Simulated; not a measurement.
**Geometry relaxation, with input and output: C (part 1 of 3)**

C (R-3m, 8 atoms in the cell), computed with DFT PBEsol, scalar-relativistic, plane waves, PAW, PAW set soft_1, no spin polarisation.

The structure derives from an entry of the Crystallography Open Database.

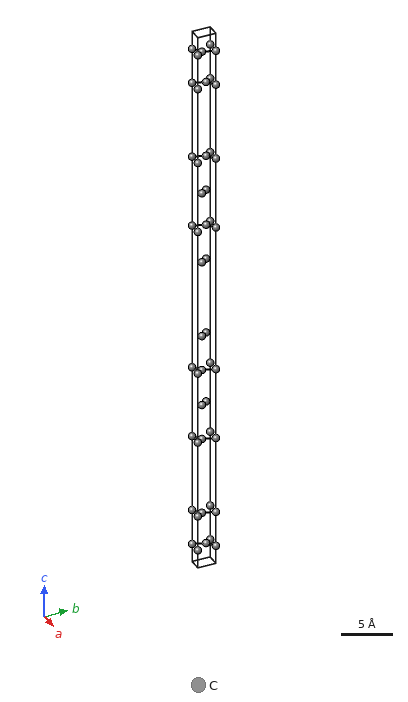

**Figure 1.** The input geometry (ball-and-stick view of the cell 3 times as large as that of the calculation, set on its symmetry axes, seen slightly off an axis). An atom can appear more than once, as a periodic image. Near neighbours in the periodic cell (some may lie outside the picture): C has 3 C at 1.42 Å.

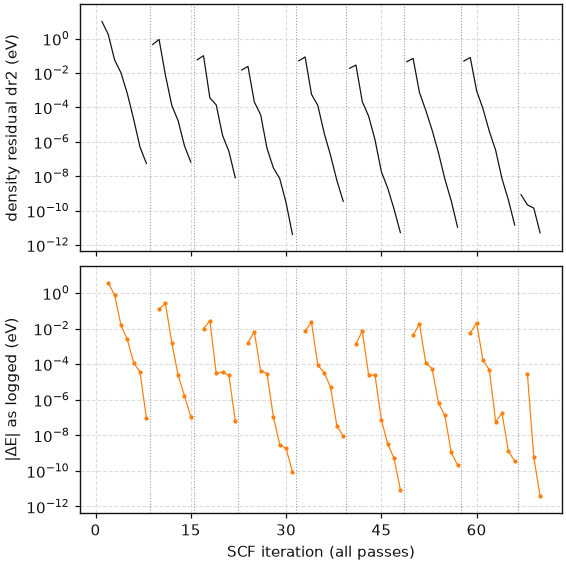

**Figure 2.** Convergence of the self-consistent field: density residual dr2 and size of the energy change against the SCF iteration. The dotted lines part the SCF passes of the relaxation: geometry steps, rejected trials and re-solves on a re-selected basis. The 9 passes take 4 to 9 iterations each, 70 in all.

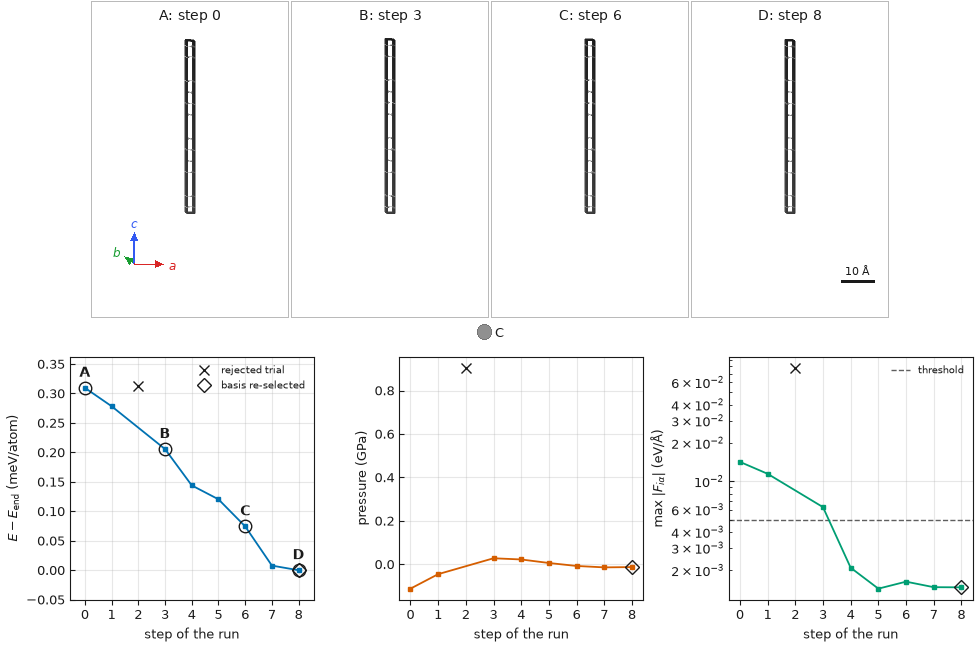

**Figure 3.** Frames of the relaxation (ball-and-stick view of the cell 3 times as large as that of the calculation, set on its symmetry axes, seen slightly off an axis) above the curves, on which the letters mark them (the first geometry is step 0 here and step 1 in the log).

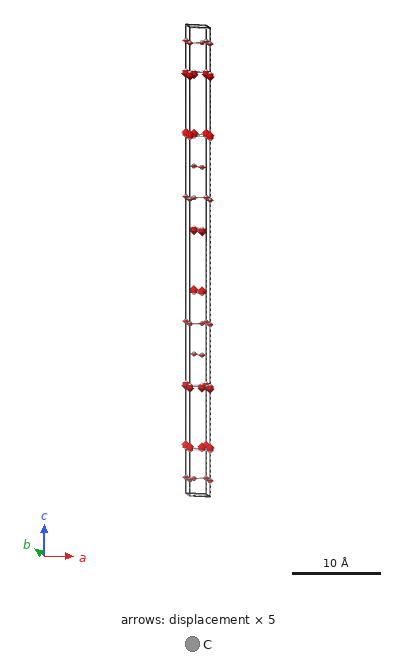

**Figure 4.** Start (faint) and end (solid) with the displacements as red arrows, magnified 5 times (ball-and-stick view of the cell 3 times as large as that of the calculation, set on its symmetry axes, seen slightly off an axis). After 7 geometry steps the energy has fallen by 0.3 meV per atom. The largest force component goes from 0.014 to 0.0015 eV/Å. Pressure: −0.11 GPa at the start and −0.01 GPa at the end. The line search rejected the trial step at point 2 (counted from 0) and went back. The largest moves relative to the cell, 0.18 Å, are those of C1, C2, C3 and C4. The drawn cell changes at constant volume: a = b stay at 2.459 Å, c 54.219 → 54.261 Å (+0.1 %). The space group stays R-3m (No. 166). A last SCF at the same geometry on a re-selected plane-wave basis shifts the energy by next to nothing (0.0 meV per atom). (Atoms are counted from 1 in the order of the input.)

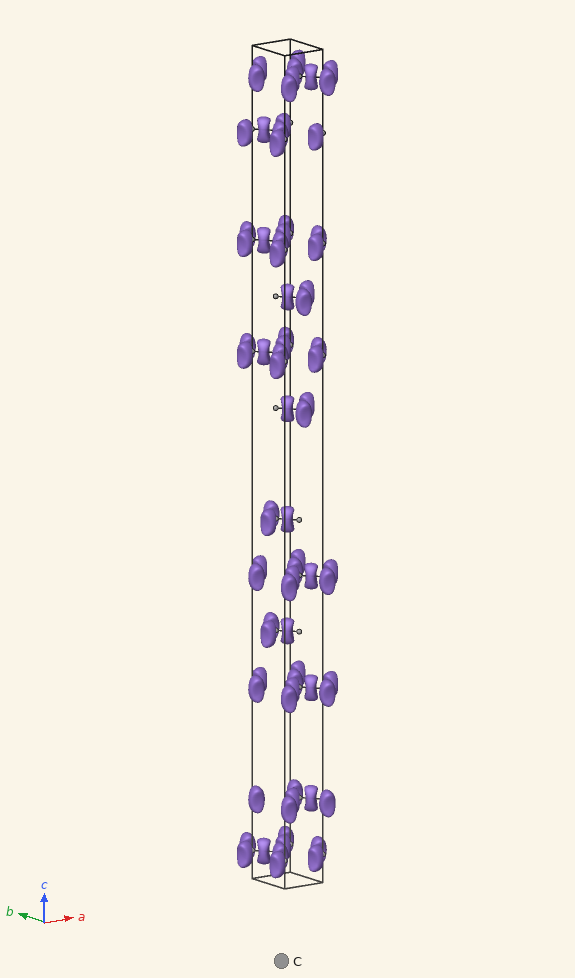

**Figure 5.** Isosurface of the ELF at 0.7 (purple), seen at an oblique angle. Core shells and regions of very low density are left out. Sticks mark near contacts. The outline is the cell set on symmetry axes. The ELF exceeds this value in 36 regions between bonded C–C atoms (shared pairs), counted in one cell of 24 atoms.  Values along the shortest contacts: C–C (1.42 Å): the ELF peaks at about 0.95 between the atoms (a shared electron pair). The fields are those of the smooth PAW valence density.

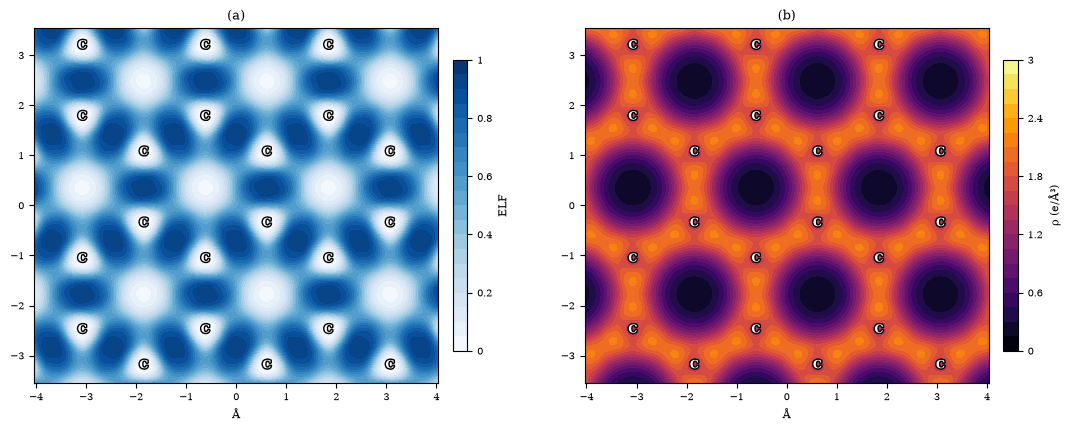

**Figure 6.** (a) ELF; (b) valence electron density on the (001) plane of the conventional cell. C–C (1.42 Å): ρ is about 2 e/Å³ halfway, a local maximum along the line; the ELF peaks at about 0.95 between the atoms, which marks localised, shared-pair bonding. Away from the nuclei the density in this plane falls to 0.16 e/Å³ at its lowest.

These pictures come from the run below.

Input
```yaml
crystal:
  lattice:
    - [1.2297003403, 0.7099678225, 18.0730484723]
    - [-1.2297003403, 0.7099678225, 18.0730484723]
    - [0.0, -1.419935645, 18.0730484723]
  atoms:
    - { symbol: C, position: [0.2363163402, 0.2363163402, 0.2363163402] }
    - { symbol: C, position: [0.7636836598, 0.7636836598, 0.7636836598] }
    - { symbol: C, position: [0.0970041226, 0.0970041226, 0.0970041226] }
    - { symbol: C, position: [0.9029958774, 0.9029958774, 0.9029958774] }
    - { symbol: C, position: [0.033054148, 0.033054148, 0.033054148] }
    - { symbol: C, position: [0.966945852, 0.966945852, 0.966945852] }
    - { symbol: C, position: [0.3663748464, 0.3663748464, 0.3663748464] }
    - { symbol: C, position: [0.6336251536, 0.6336251536, 0.6336251536] }
basis:
  ecutwfc: 420
kpoints:
  mp_grid: { grid: [18, 18, 18] }
hamiltonian:
  xc: pbesol
  pseudopotentials: { kind: paw, paw: { folder: soft_1 } }
scf:
  occupations: { method: gaussian, width: 0.1 }
output:
  forces: true
  stress: true
  eigenvalues: true
  write_density: true
  write_potential: true
  elf: true
  volumetric_format: npy
relax:
  adjacent_minimum: "off"
  f_tol: 0.005
  max_steps: 80
  cell: { stress_tol: 0.05 }
```

Command:
```bash
dft run input.yaml --threads 2 --pin off --max-ram 4096MiB --backend cpu --events-out ev --progress --plain --runs-dir out
```

Log
```
Warning: [file] the record states the generating functional pbe (its physics header spells it `PBE`), which answers neither for hamiltonian.xc's functional nor for the pbesol family's — results may be inconsistent (PPs are generated against a specific XC)
basis.fft_grid_basis auto: the FFT boxes are laid along the combinations [[1, -1, 0], [0, 1, 0], [0, -1, 1]] of the cell's own vectors, 2.459, 18.129 and 2.459 Å long. The dense box has 18×125×18 points. Along the cell's own vectors, as sized, it would have 125×125×125, 48.23 times as many. Of the 12 symmetry operations that the crystal satisfies within crystal.symmetry.tolerance (time reversal apart; of a slab, those that keep its plane) the dense box along the cell's own vectors carries 12, and the one as laid loses 8 of those. basis.fft_grid_basis: typed keeps the cell's own vectors: state it where this run's energies or levels are differenced outside the engine with another run's, or held beside a run that keeps those vectors. Those combinations have planes normal to reciprocal vector 3, as the cell's own vectors have. Each planar average written beside output.write_density, output.write_potential has a row for each plane of the box: 18. The volumetric files lie along those combinations, not along the cell's own vectors: a cube or XSF file states them, and fields.json those of NumPy files.
Engine: dft, aarch64-unknown-linux-gnu
Pseudopotentials: kind: paw
Pseudopotential: C, paw, valence charge 4, recommended cutoff 420 eV (normal), [file]
Functional definition: PBEsol
  exchange = pbesol_x
  correlation = pbesol_c
Crystal: 8 atoms, lattice volume = 94.672 Å³
Basis set: ecut = 420 eV, 1783 PW (Γ), FFT grids on a1−a2, a2, −a2+a3, exchange–correlation on 36×250×36 points (8 copies of the dense FFT grid, shifted against one another)
Bands: 24, of which v1, the nominal top of the filled ones, is band 16 counted from 1 (15 counted from 0)
Symmetry: 12 space group operations
Space group: R-3m (ITA 166), of the structure as read, at distance tolerance 4.6e-5 Å
k-points: 580 of 5832
Non-local potential: C, projectors of the file, l = 0: 2, l = 1: 2, l = 2: 1
PAW form: soft (Blöchl's): semilocal exchange-correlation on the pseudo side does not see the compensation charge
PAW frozen core: C, regenerated for the run's functional, and the local potential with it (the file was generated under x = pbe(κ = 0.804, μ = 0.2195149727645171), c = pbe(β = 0.06672455060314922))
PAW one-centre angular grid: C, 110 points (default); XC on 64 Gauss nodes
Initial density: superposition of atomic densities (chi_scale 0.1, normalization cell)
Initial wavefunctions: pseudopotential atomic-orbital guess
Functional: x = pbesol(κ = 0.804, μ = 0.12345679012345678), c = pbesol(β = 0.046)
SCF iter   1: F=—  HF=-1977.915049 eV  |F-HF|=—  |Δ(HF+E_count)|=         —  Δρ=1.10e-1  dr2=9.99e0  ethr=3.10e-3  ⟨swp⟩=7.2  Hψ=75702  notcnv=0
preconditioner: auto → LDOS  [metal: Δε(μ)=0.027 eV  Ē_g=16.363 eV  σ=0.100 eV  W_gap=0.15  n_scr=12 (ndim 8)  ℏωp=21.6 eV  f_vac=0.221  D(μ)=0.29/eV (n_scr^D=4)  β→1.0]
SCF iter   2: F=—  HF=-1974.319205 eV  |F-HF|=—  |Δ(HF+E_count)|=    3.60e0  Δρ=4.13e-2  dr2=1.74e0  ethr=3.10e-3  ⟨swp⟩=3.7  Hψ=41009  notcnv=0  defer=1915
SCF iter   3: F=—  HF=-1973.548769 eV  |F-HF|=—  |Δ(HF+E_count)|=   7.70e-1  Δρ=7.72e-3  dr2=5.72e-2  ethr=3.10e-3  ⟨swp⟩=2.8  Hψ=30525  notcnv=0  defer=2033
SCF iter   4: F=—  HF=-1973.533222 eV  |F-HF|=—  |Δ(HF+E_count)|=   1.55e-2  Δρ=3.48e-3  dr2=1.03e-2  ethr=1.79e-4  ⟨swp⟩=2.1  Hψ=25576  notcnv=0  defer=2033
SCF iter   5: F=—  HF=-1973.530759 eV  |F-HF|=—  |Δ(HF+E_count)|=   2.46e-3  Δρ=8.66e-4  dr2=6.39e-4  ethr=3.23e-5  ⟨swp⟩=2.5  Hψ=20721  notcnv=0  defer=2033
SCF iter   6: F=—  HF=-1973.530638 eV  |F-HF|=—  |Δ(HF+E_count)|=   1.20e-4  Δρ=1.65e-4  dr2=2.05e-5  ethr=2.00e-6  ⟨swp⟩=2.3  Hψ=22508  notcnv=0  defer=2033
SCF iter   7: F=—  HF=-1973.530602 eV  |F-HF|=—  |Δ(HF+E_count)|=   3.60e-5  Δρ=2.40e-5  dr2=4.90e-7  ethr=6.40e-8  ⟨swp⟩=2.2  Hψ=21378  notcnv=0  defer=2033
SCF iter   8: F=-1973.530603 eV  HF=-1973.530603 eV  |F-HF|=3.12e-9  |Δ(HF+E_count)|=   9.58e-8  Δρ=8.70e-6  dr2=5.55e-8  ethr=3.13e-10  ⟨swp⟩=19.2  Hψ=130001  notcnv=0
SCF 1 converged in 8 iterations: F = -1973.530603 eV  dr2 = 5.55e-8
  greatest PAW one-centre occupation: 0.673 electrons in one spin orbital (limit 2), on the C atom at site 5 (counted from 0), in its partial waves of l = 0
relax step   1: F+E_penalty+E_count = -1973.53060252 eV  Δ(F+E_penalty+E_count) = +0.000e0 eV  max|allowed force component| = 1.424e-2 eV/Å  Δτ_max = 0.0000 Å  P = -0.112 GPa  Ω = 94.672 Å³  (8 SCF iters, dr2 threshold 1.00e-7 eV, accepted)
Crystal: 8 atoms, lattice volume = 95.187 Å³
Initial density: handed on by an earlier stage of this run
Initial wavefunctions: those handed on with the density
iter 1 solved again at ethr=1.38e-3 eV; its pass at ethr=3.10e-3 eV (dr2=4.41e-1 eV) is discarded
SCF iter   1: F=—  HF=-1973.666474 eV  |F-HF|=—  |Δ(HF+E_count)|=         —  Δρ=2.25e-2  dr2=4.51e-1  ethr=1.38e-3  ⟨swp⟩=1.1  Hψ=86869  notcnv=0  defer=1
preconditioner: auto → LDOS  [metal: Δε(μ)=0.010 eV  Ē_g=15.366 eV  σ=0.100 eV  W_gap=0.06  n_scr=12 (ndim 8)  ℏωp=21.5 eV  f_vac=0.246  D(μ)=0.32/eV (n_scr^D=4)  β→1.0]
SCF iter   2: F=—  HF=-1973.793562 eV  |F-HF|=—  |Δ(HF+E_count)|=   1.27e-1  Δρ=1.56e-2  dr2=9.01e-1  ethr=1.38e-3  ⟨swp⟩=3.6  Hψ=42004  notcnv=0  defer=1048
SCF iter   3: F=—  HF=-1973.532458 eV  |F-HF|=—  |Δ(HF+E_count)|=   2.61e-1  Δρ=1.64e-3  dr2=7.54e-3  ethr=1.38e-3  ⟨swp⟩=2.9  Hψ=24169  notcnv=0  defer=1318
SCF iter   4: F=—  HF=-1973.530832 eV  |F-HF|=—  |Δ(HF+E_count)|=   1.63e-3  Δρ=3.26e-4  dr2=1.32e-4  ethr=2.36e-5  ⟨swp⟩=2.2  Hψ=20945  notcnv=0  defer=1339
SCF iter   5: F=—  HF=-1973.530855 eV  |F-HF|=—  |Δ(HF+E_count)|=   2.32e-5  Δρ=1.25e-4  dr2=1.68e-5  ethr=4.14e-7  ⟨swp⟩=2.1  Hψ=21548  notcnv=0  defer=1368
SCF iter   6: F=—  HF=-1973.530853 eV  |F-HF|=—  |Δ(HF+E_count)|=   1.65e-6  Δρ=2.23e-5  dr2=5.83e-7  ethr=5.24e-8  ⟨swp⟩=2.1  Hψ=16827  notcnv=0  defer=1368
SCF iter   7: F=-1973.530853 eV  HF=-1973.530853 eV  |F-HF|=5.40e-8  |Δ(HF+E_count)|=   1.09e-7  Δρ=8.37e-6  dr2=6.63e-8  ethr=5.73e-10  ⟨swp⟩=18.2  Hψ=121934  notcnv=0
SCF 2 converged in 7 iterations: F = -1973.530853 eV  dr2 = 6.63e-8
relax step   2: F+E_penalty+E_count = -1973.53085314 eV  Δ(F+E_penalty+E_count) = -2.506e-4 eV  max|allowed force component| = 1.147e-2 eV/Å  Δτ_max = 0.0882 Å  P = -0.045 GPa  Ω = 95.187 Å³  energy of the carried Pulay correction = -8.425e-4 eV  (7 SCF iters, dr2 threshold 1.83e-7 eV, accepted)
Crystal: 8 atoms, lattice volume = 94.934 Å³
iter 1 solved again at ethr=1.81e-4 eV; its pass at ethr=3.10e-3 eV (dr2=5.79e-2 eV) is discarded
```

The PBEsol cell relaxation behind this (8 atoms in its input) took 18 min of wall time on 2 threads of Arm Neoverse N1, with a peak memory of 1.2 GiB. The host was shared with other jobs. The program was a development build.
